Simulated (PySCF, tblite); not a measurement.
# C17H19OP: NMR shifts, part 1 of 2

Wanted: NMR shifts for C17H19OP (`CC(C)=CCP(=O)(c1ccccc1)c1ccccc1`).

Programs: tblite 0.8.0 and PySCF 2.14.0, with routines of our own; each step states its level. All values are computed. Atoms count from 0.

**The experiment to reproduce.**

From supporting information or article, doi 10.1039/d4gc04409f, for a solution: ³¹P shift of P5 in CDCl3 against 85 % H3PO4 31.64 ppm.

How close the calculation comes is told below.

## 1. The system as given

38 atoms, charge 0, multiplicity 1; geometry from: force field, distance geometry or constructed start.

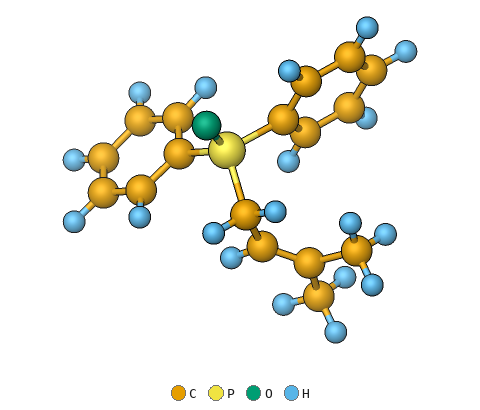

The starting geometry (carbon amber, phosphorus yellow, oxygen teal, hydrogen blue).

## 2. Geometry optimisation with GFN2-xTB

The job: settings as JSON, then the geometry in Å.

```
{"job": {"kind": "relax", "xc": "GFN2-xTB", "basis": "xTB"}, "charge": 0, "multiplicity": 1}
C      3.213800     1.010000     0.589800
C      2.641400     0.137800    -0.500700
C      3.142800     0.473100    -1.876100
C      1.763300    -0.863400    -0.313400
C      1.198500    -1.369500     0.995700
P     -0.582400    -0.985900     1.201000
O     -1.021200    -1.676500     2.476300
C     -0.696200     0.806200     1.322000
C     -0.488200     1.638100     0.214100
C     -0.584500     3.026400     0.344800
C     -0.886200     3.593700     1.576800
C     -1.099600     2.775000     2.686100
C     -1.008500     1.391400     2.562200
C     -1.488400    -1.597500    -0.218700
C     -1.168700    -2.831900    -0.788000
C     -1.878200    -3.326800    -1.879700
C     -2.933300    -2.591500    -2.415500
C     -3.291700    -1.380300    -1.841700
C     -2.581000    -0.885600    -0.740000
H      2.763300     0.837000     1.574000
H      4.285700     0.853800     0.683400
H      3.037100     2.067800     0.348600
H      4.230700     0.384800    -1.917900
H      2.708800    -0.185800    -2.645000
H      2.865900     1.507100    -2.132900
H      1.423400    -1.423900    -1.181400
H      1.323400    -2.454200     1.028800
H      1.731900    -0.974500     1.862800
H     -0.255200     1.216600    -0.761100
H     -0.415100     3.665300    -0.518100
H     -0.952100     4.675300     1.678200
H     -1.337700     3.218100     3.651400
H     -1.176400     0.758600     3.426000
H     -0.362300    -3.442000    -0.366500
H     -1.610700    -4.287300    -2.322000
H     -3.490800    -2.975400    -3.269400
H     -4.131800    -0.813000    -2.242200
H     -2.896100     0.053000    -0.293600
```

Command:

```sh
> OMP_NUM_THREADS=4 python large_run.py task.json out
```

One launch serves the whole session: the jobs run in the order shown.

The log of the run:

```text
step      E/eV     max force
  0   -1433.50730    3.562
  1   -1433.63940    2.318
  2   -1433.69300    0.260
  3   -1433.70735    0.266
  4   -1433.71754    0.156
  5   -1433.72164    0.158
  6   -1433.72737    0.128
  7   -1433.73058    0.131
  8   -1433.73366    0.117
  9   -1433.73660    0.111
 10   -1433.73939    0.114
 11   -1433.74143    0.092
 12   -1433.74229    0.073
 13   -1433.74389    0.062
 14   -1433.74435    0.058
 15   -1433.74521    0.058
 16   -1433.74568    0.053
 17   -1433.74634    0.058
 18   -1433.74684    0.064
 19   -1433.74733    0.054
 20   -1433.74788    0.051
 21   -1433.74862    0.050
 22   -1433.74942    0.053
 23   -1433.75001    0.042
 24   -1433.75033    0.028
 25   -1433.75054    0.024
 26   -1433.75074    0.029
 27   -1433.75093    0.031
 28   -1433.75113    0.036
 29   -1433.75133    0.040
 30   -1433.75157    0.034
 31   -1433.75190    0.039
 32   -1433.75238    0.059
 33   -1433.75304    0.075
 34   -1433.75378    0.083
 35   -1433.75436    0.061
 36   -1433.75474    0.041
 37   -1433.75507    0.048
 38   -1433.75552    0.061
 39   -1433.75609    0.080
 40   -1433.75666    0.066
 41   -1433.75710    0.040
 42   -1433.75748    0.046
 43   -1433.75790    0.053
 44   -1433.75838    0.056
 45   -1433.75882    0.040
 46   -1433.75921    0.049
 47   -1433.75957    0.058
 48   -1433.75994    0.049
 49   -1433.76029    0.036
 50   -1433.76060    0.035
 51   -1433.76091    0.043
 52   -1433.76127    0.042
 53   -1433.76170    0.039
 54   -1433.76211    0.033
 55   -1433.76243    0.030
 56   -1433.76266    0.031
 57   -1433.76285    0.028
 58   -1433.76303    0.024
 59   -1433.76320    0.026
 60   -1433.76335    0.026
 61   -1433.76348    0.023
 62   -1433.76362    0.023
 63   -1433.76376    0.025
 64   -1433.76390    0.022
 65   -1433.76400    0.021
 66   -1433.76409    0.016
```

Hardware: 4 threads of Arm Neoverse V1, shared host.

The steps of the relaxation:

```csv
step,energy from step 0 (eV),largest force (eV/Å)
0,0.0000,3.5617
1,-0.1321,2.3173
2,-0.1857,0.2590
3,-0.2000,0.2659
4,-0.2102,0.1560
5,-0.2143,0.1581
6,-0.2201,0.1282
7,-0.2233,0.1305
8,-0.2264,0.1169
12,-0.2350,0.0728
17,-0.2390,0.0580
22,-0.2421,0.0531
27,-0.2436,0.0302
32,-0.2451,0.0590
37,-0.2478,0.0486
42,-0.2502,0.0460
47,-0.2523,0.0577
52,-0.2540,0.0425
57,-0.2556,0.0277
62,-0.2563,0.0221
63,-0.2565,0.0243
64,-0.2566,0.0224
65,-0.2567,0.0206
66,-0.2568,0.0164
```

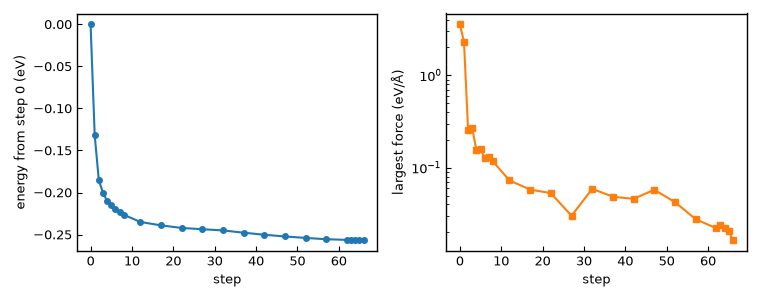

Energy and force, step by step.

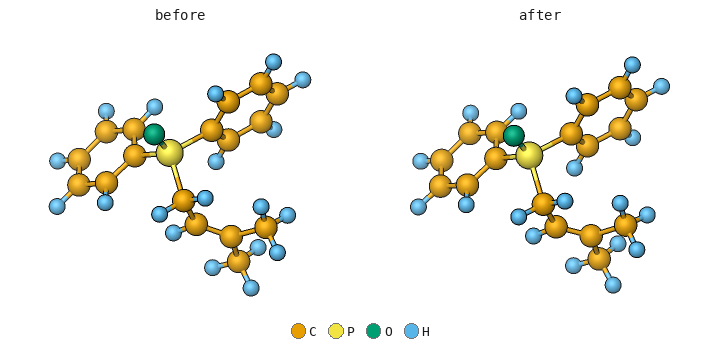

The geometry before (left) and after (right).

Close pairs (by a distance rule), those that changed most:

```csv
bond,before (Å),after (Å),change (Å)
P5–O6,1.515,1.470,-0.045
P5–C13,1.792,1.827,+0.036
C3–C4,1.513,1.487,-0.026
C7–C12,1.406,1.387,-0.019
C4–P5,1.833,1.852,+0.019
C17–C18,1.401,1.384,-0.017
C13–C18,1.404,1.387,-0.017
P5–C7,1.800,1.817,+0.017
```

The end geometry stands in the next job.

## 3. Relaxing the molecule at PBE0-D3(BJ)/def2-SVP

The job: settings as JSON, then the geometry in Å.

```
{"job": {"xc": "PBE0", "basis": "def2-SVP", "d3": "d3bj", "grid": 1, "kind": "geom"}, "charge": 0, "multiplicity": 1}
C      3.065113     1.060239     0.612786
C      2.551610     0.165415    -0.474795
C      3.001221     0.559815    -1.851113
C      1.778778    -0.900383    -0.292436
C      1.247548    -1.423525     0.993889
P     -0.544682    -1.059123     1.284627
O     -1.038715    -1.703932     2.510147
C     -0.656527     0.754200     1.306739
C     -0.382690     1.532723     0.189005
C     -0.454666     2.909847     0.283798
C     -0.803771     3.509473     1.484333
C     -1.084207     2.732372     2.596077
C     -1.007057     1.353888     2.507245
C     -1.447582    -1.590326    -0.212643
C     -1.149053    -2.819220    -0.783455
C     -1.880263    -3.278200    -1.864261
C     -2.918932    -2.514439    -2.370970
C     -3.232226    -1.297198    -1.789499
C     -2.500837    -0.836223    -0.709035
H      2.549824     0.908731     1.556070
H      4.131008     0.884648     0.764376
H      2.938820     2.101900     0.321542
H      4.088812     0.535130    -1.913925
H      2.593778    -0.106179    -2.607210
H      2.682923     1.577655    -2.074314
H      1.465405    -1.464284    -1.162910
H      1.330369    -2.514418     1.041192
H      1.761419    -1.019755     1.869646
H     -0.120972     1.059249    -0.745667
H     -0.244424     3.519336    -0.583224
H     -0.861063     4.586076     1.549798
H     -1.366225     3.199653     3.528067
H     -1.223461     0.721363     3.356511
H     -0.348325    -3.419023    -0.373411
H     -1.642860    -4.232990    -2.310212
H     -3.488383    -2.871196    -3.216378
H     -4.050025    -0.706886    -2.176047
H     -2.745887     0.109977    -0.246360
```

The log of the run:

```text
step   0  E = -1074.25374577  max force = 0.033505
step   1  E = -1074.25920821  max force = 0.002756
step   2  E = -1074.25933514  max force = 0.001828
step   3  E = -1074.25931599  max force = 0.002198
step   4  E = -1074.25945147  max force = 0.000829
step   5  E = -1074.25950572  max force = 0.000993
step   6  E = -1074.25961282  max force = 0.000805
step   7  E = -1074.25973184  max force = 0.001152
step   8  E = -1074.25987108  max force = 0.000681
step   9  E = -1074.26010429  max force = 0.000586
step  10  E = -1074.26019661  max force = 0.000848
step  11  E = -1074.26020525  max force = 0.002390
step  12  E = -1074.26024747  max force = 0.000602
step  13  E = -1074.26027951  max force = 0.000703
step  14  E = -1074.26029432  max force = 0.000307
optimisation converged
```

Run time: 6.6 min. Hardware: 4 threads of Arm Neoverse V1, shared host; peak memory 3.2 GiB.

The steps of the relaxation:

```csv
step,energy from step 0 (eV),largest force component (eV/Å)
0,0.0000,1.7229
1,-0.1486,0.1417
2,-0.1521,0.0940
3,-0.1516,0.1130
4,-0.1553,0.0426
5,-0.1567,0.0511
6,-0.1597,0.0414
7,-0.1629,0.0592
8,-0.1667,0.0350
9,-0.1730,0.0301
10,-0.1755,0.0436
11,-0.1758,0.1229
12,-0.1769,0.0310
13,-0.1778,0.0361
14,-0.1782,0.0158
```

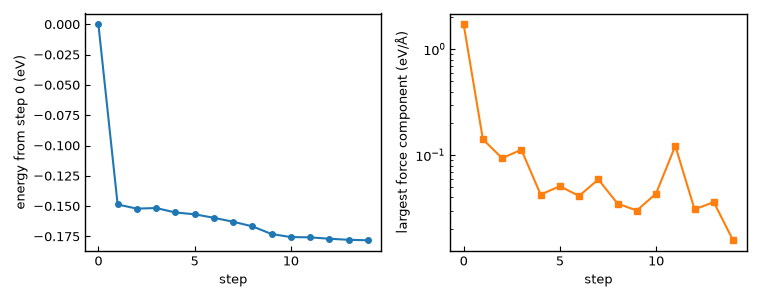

Energy and force, step by step.

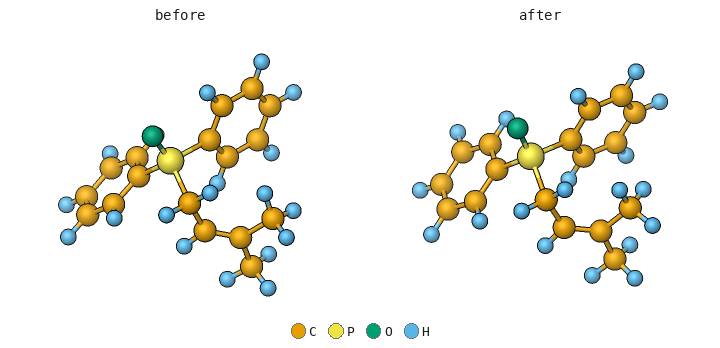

The geometry before (left) and after (right).

Distances of close pairs at the start and the end, largest changes first:

```csv
bond,before (Å),after (Å),change (Å)
P5–O6,1.470,1.500,+0.030
C1–C3,1.329,1.345,+0.016
C0–H21,1.089,1.104,+0.015
C2–H24,1.090,1.104,+0.015
C13–C18,1.387,1.401,+0.014
C2–H22,1.090,1.103,+0.014
C4–P5,1.852,1.838,-0.013
C12–H32,1.081,1.094,+0.013
```

The final coordinates are the input of the step that follows.

```csv
at the end point,value
point group (found at 0.08 Å tolerance),C1
"rotational constants (GHz, main isotopes)","0.463, 0.282, 0.241"
dipole moment (D),4.44
```

## 4. NMR shifts: GIAO PBE0/pcSseg-2

The job: settings as JSON, then the geometry in Å.

```
{"job": {"kind": "nmr", "xc": "PBE0", "basis": "pcSseg-2", "pop": true}, "charge": 0, "multiplicity": 1}
C      3.108859     1.534291     0.974194
C      2.760559     0.664291    -0.194390
C      3.254766     1.156250    -1.520899
C      2.029708    -0.461690    -0.108999
C      1.418550    -1.029843     1.125598
P     -0.322823    -0.543083     1.457866
O     -0.792754    -1.016056     2.801766
C     -0.350024     1.270456     1.327868
C     -0.239921     1.968146     0.119028
C     -0.201108     3.360268     0.122193
C     -0.278969     4.058883     1.328930
C     -0.408569     3.366154     2.531802
C     -0.446458     1.972695     2.532833
C     -1.307254    -1.125555     0.040952
C     -0.922230    -2.223044    -0.736718
C     -1.749695    -2.691595    -1.755904
C     -2.972635    -2.070945    -2.003058
C     -3.370155    -0.982678    -1.225972
C     -2.543120    -0.514152    -0.209309
H      2.845730     1.090235     1.942387
H      4.187421     1.762457     0.979928
H      2.577002     2.498749     0.902279
H      4.351877     1.272083    -1.519356
H      2.979186     0.478991    -2.341518
H      2.836626     2.154006    -1.741508
H      1.818216    -0.997929    -1.041130
H      1.427864    -2.132176     1.133034
H      1.933504    -0.714565     2.046041
H     -0.187761     1.421615    -0.825101
H     -0.115346     3.905087    -0.821184
H     -0.248981     5.151333     1.328472
H     -0.485030     3.914044     3.474087
H     -0.557881     1.402125     3.459126
H      0.029008    -2.726486    -0.549182
H     -1.437717    -3.547671    -2.358750
H     -3.620607    -2.438180    -2.802569
H     -4.330851    -0.497165    -1.413151
H     -2.857114     0.338273     0.398935
```

With the program's defaults for keys left out, this is: GIAO PBE0/pcSseg-2 NMR shielding, non-relativistic, gas phase.

The log of the run:

```text
nearly dependent basis: matrix products in double precision
start: PBE on a coarse grid of 31029 points
cycle   1  E = -1074.6322417764  dE =  2.477e+00  |g| = 1.323e+00  |ddm| = 4.912e+00
cycle   2  E = -1071.8318217687  dE =  2.800e+00  |g| = 3.392e+00  |ddm| = 1.394e+01
cycle   3  E = -1074.7637109902  dE = -2.932e+00  |g| = 1.012e+00  |ddm| = 1.358e+01
cycle   4  E = -1075.0172814013  dE = -2.536e-01  |g| = 1.708e-01  |ddm| = 1.600e+00
cycle   5  E = -1075.0150122229  dE =  2.269e-03  |g| = 1.841e-01  |ddm| = 4.755e-01
cycle   6  E = -1075.0234951774  dE = -8.483e-03  |g| = 6.281e-02  |ddm| = 2.236e-01
cycle   7  E = -1075.0245301406  dE = -1.035e-03  |g| = 1.926e-02  |ddm| = 8.736e-02
cycle   8  E = -1075.0246085239  dE = -7.838e-05  |g| = 9.259e-03  |ddm| = 3.291e-02
final grid: 280104 points
cycle   9  E = -1075.1289958376  dE = -1.244e-02  |g| = 8.046e-02  |ddm| = 9.202e-01
cycle  10  E = -1075.1254177344  dE =  3.578e-03  |g| = 1.565e-01  |ddm| = 3.534e-01
cycle  11  E = -1075.1303552796  dE = -4.938e-03  |g| = 1.739e-02  |ddm| = 2.552e-01
cycle  12  E = -1075.1304140110  dE = -5.873e-05  |g| = 6.394e-03  |ddm| = 2.677e-02
cycle  13  E = -1075.1304231928  dE = -9.182e-06  |g| = 2.469e-03  |ddm| = 9.279e-03
cycle  14  E = -1075.1304247484  dE = -1.556e-06  |g| = 7.552e-04  |ddm| = 3.977e-03
cycle  15  E = -1075.1304248830  dE = -1.346e-07  |g| = 1.553e-04  |ddm| = 9.607e-04
cycle  16  E = -1075.1304248879  dE = -4.914e-09  |g| = 6.924e-05  |ddm| = 2.469e-04
converged SCF energy = -1075.1304248879

GIAO shielding tensors (ppm)
atom      isotropic    diamagn.    paramagn.     s11        s22        s33       span
  0 C      165.678     242.086     -76.408    146.238    167.613    183.184     36.946
  1 C       31.767     266.403    -234.636    -88.249     23.912    159.638    247.887
  2 C      155.717     240.224     -84.508    135.315    145.594    186.240     50.926
  3 C       58.052     271.110    -213.059    -45.689     82.535    137.309    182.997
  4 C      149.618     256.418    -106.800    118.448    156.551    173.856     55.407
  5 P      284.769     967.310    -682.541    210.988    220.487    422.831    211.843
  6 O      208.861     390.607    -181.746     97.121    250.707    278.756    181.635
  7 C       41.170     268.126    -226.956    -54.747     10.212    168.045    222.792
  8 C       41.034     265.559    -224.525    -70.712     18.058    175.756    246.469
  9 C       49.349     257.849    -208.500    -64.640     37.332    175.354    239.994
 10 C       43.764     253.422    -209.658    -70.928     27.409    174.810    245.738
 11 C       46.639     254.042    -207.403    -67.674     32.090    175.501    243.176
 12 C       37.972     256.866    -218.894    -84.440     13.707    184.649    269.089
 13 C       37.015     263.287    -226.272    -53.553     -6.581    171.178    224.730
 14 C       43.606     259.237    -215.631    -70.928     25.805    175.942    246.870
 15 C       47.201     256.005    -208.804    -66.631     33.689    174.544    241.175
 16 C       43.335     254.477    -211.142    -70.905     26.054    174.856    245.761
 17 C       45.974     255.176    -209.202    -68.663     31.740    174.844    243.506
 18 C       39.346     259.506    -220.160    -75.033     16.556    176.515    251.547
 19 H       30.014      32.956      -2.942     27.059     31.248     31.735      4.676
 20 H       30.552      26.435       4.118     25.748     27.751     38.157     12.410
 21 H       31.736      33.084      -1.348     25.481     31.276     38.452     12.971
 22 H       29.720      26.728       2.993     25.843     26.975     36.344     10.500
 23 H       29.665      32.559      -2.894     25.554     29.478     33.964      8.410
 24 H       29.787      32.077      -2.289     25.834     29.518     34.010      8.176
 25 H       25.823      43.265     -17.442     21.522     25.617     30.330      8.808
 26 H       27.915      35.188      -7.273     25.191     25.971     32.584      7.393
 27 H       28.396      35.371      -6.974     26.171     27.699     31.319      5.148
 28 H       24.276      44.002     -19.725     19.604     23.533     29.692     10.089
 29 H       23.904      34.558     -10.654     20.811     23.258     27.643      6.832
 30 H       23.533      26.902      -3.369     20.327     23.973     26.299      5.973
 31 H       23.449      27.325      -3.876     19.968     23.787     26.592      6.623
 32 H       22.282      34.549     -12.267     18.238     19.773     28.833     10.595
 33 H       23.029      38.351     -15.323     19.289     20.237     29.560     10.272
 34 H       23.502      30.529      -7.027     20.039     23.295     27.172      7.132
 35 H       23.508      27.044      -3.536     20.216     23.873     26.435      6.219
 36 H       23.664      30.004      -6.340     20.061     23.292     27.639      7.577
 37 H       23.663      36.759     -13.096     19.244     20.448     31.298     12.054
```

Wall time 2.3 min (4 threads of Arm Neoverse V1, shared host); peak memory 4 GiB.

The references, computed at this level on geometries of the same kind, shield at (ppm): ¹H TMS 31.25, ¹³C TMS 184.1, ¹⁷O H2O 328.2, ³¹P H3PO4 296.6. Their shielding less the atom's gives the shift. The references are single molecules in the gas phase, so shifts against H2O, NH3, PH3, H3PO4 or CFCl3 are not on the usual liquid scales and can be off by tens of ppm. Atoms listed in one row are averaged.

```csv
atoms,environment,σ (ppm),δ (ppm),measured
C1,fully substituted alkene carbon,31.8,152.4,–
"C7, C13",substituted aromatic carbon,39.1,145.0,–
"C8, C12, C14, C18",aromatic CH,40.5,143.6,–
"C10, C16",aromatic CH,43.5,140.6,–
"C9, C11, C15, C17",aromatic CH,47.3,136.8,–
C3,alkene CH,58.1,126.1,–
C4,allylic sp3 CH2 bonded to P,149.6,34.5,–
C2,allylic methyl carbon,155.7,28.4,–
C0,allylic methyl carbon,165.7,18.4,–
"H28, H32, H33, H37",hydrogen on an aromatic CH,23.31,7.93,–
"H30, H35",hydrogen on an aromatic CH,23.52,7.72,–
"H29, H31, H34, H36",hydrogen on an aromatic CH,23.63,7.62,–
H25,hydrogen on an alkene CH,25.82,5.42,–
"H26, H27",hydrogen on an allylic sp3 CH2 bonded to P,28.16,3.09,–
"H22, H23, H24",hydrogen on an allylic methyl carbon,29.72,1.52,–
"H19, H20, H21",hydrogen on an allylic methyl carbon,30.77,0.48,–
P5,"phosphorus bonded to 3 C, O",284.8,11.8,31.6
O6,P=O oxygen,208.9,119.3,–
```

Measured values: solution, CDCl3; supporting information or article, doi 10.1039/d4gc04409f, against 85 % H3PO4.

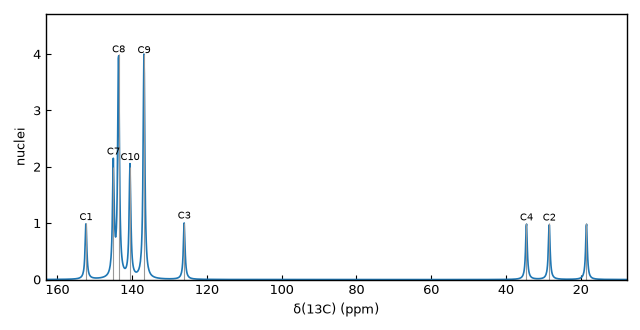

¹³C lines at the computed shifts, without couplings. Lines are broadened to a width of 0.54 ppm (Lorentzian).

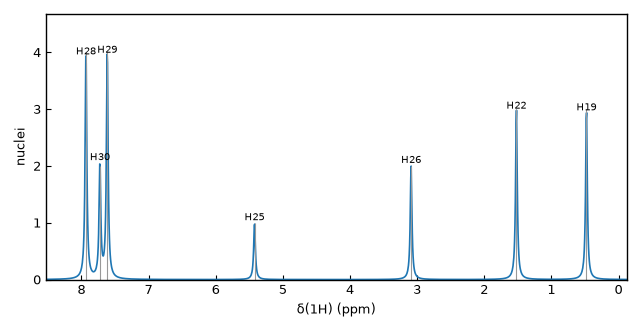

¹H lines at the computed shifts, without couplings. Lines are broadened to a width of 0.03 ppm (Lorentzian).

Charges from the same density, by scheme (e):

```csv
atoms,Mulliken,IAO,Hirshfeld,ESP fit
C0,0.01,-0.43,-0.12,-0.60
C1,-0.10,0.04,0.01,0.50
C2,-0.01,-0.42,-0.12,-0.64
C3,-0.17,-0.19,-0.07,-0.46
C4,-0.09,-0.52,-0.12,-0.19
P5,0.61,1.53,0.41,0.49
O6,-0.60,-0.95,-0.41,-0.63
"C7, C13",-0.01,-0.28,-0.06,0.16
"C8, C12, C14, C18",-0.05,-0.13,-0.04,-0.18
"C9, C11, C15, C17",-0.03,-0.15,-0.05,-0.13
"C10, C16",0.00,-0.14,-0.04,-0.12
```

ESP fit charges:

C0 -0.60; C1 0.50; C2 -0.64; C3 -0.46; C4 -0.19; P5 0.49; O6 -0.63; C7 0.22; C8 -0.21; C9 -0.11; C10 -0.15; C11 -0.10; C12 -0.23; C13 0.11; C14 -0.16; C15 -0.16; C16 -0.08; C17 -0.16; C18 -0.11; H19 0.15; H20 0.16; H21 0.16; H22 0.17; H23 0.16; H24 0.17; H25 0.15; H26 0.13; H27 0.14; H28 0.10; H29 0.13; H30 0.13; H31 0.13; H32 0.17; H33 0.14; H34 0.13; H35 0.12; H36 0.13; H37 0.10

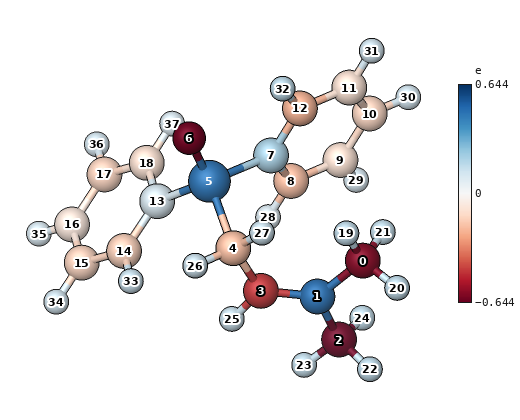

ESP fit charges, as colours on the atoms.

Mayer bond orders: C0–C1 1.06, C1–C2 1.02, C1–C3 1.76, C3–C4 0.97, C4–P5 0.84, P5–O6 1.90, P5–C7 0.95, C7–C8 1.25, C8–C9 1.43, C9–C10 1.40, C10–C11 1.40, C11–C12 1.42, P5–C13 0.84, C13–C14 1.29, C14–C15 1.45, C15–C16 1.41, C16–C17 1.40, C17–C18 1.44.

Ring of atoms C7, C8, C9, C10, C11, C12: NICS(0) -8.3, NICS(1) -10.2, NICS(1)zz -30.4 ppm (means of both faces).

(Continued in part 2 of 2.)
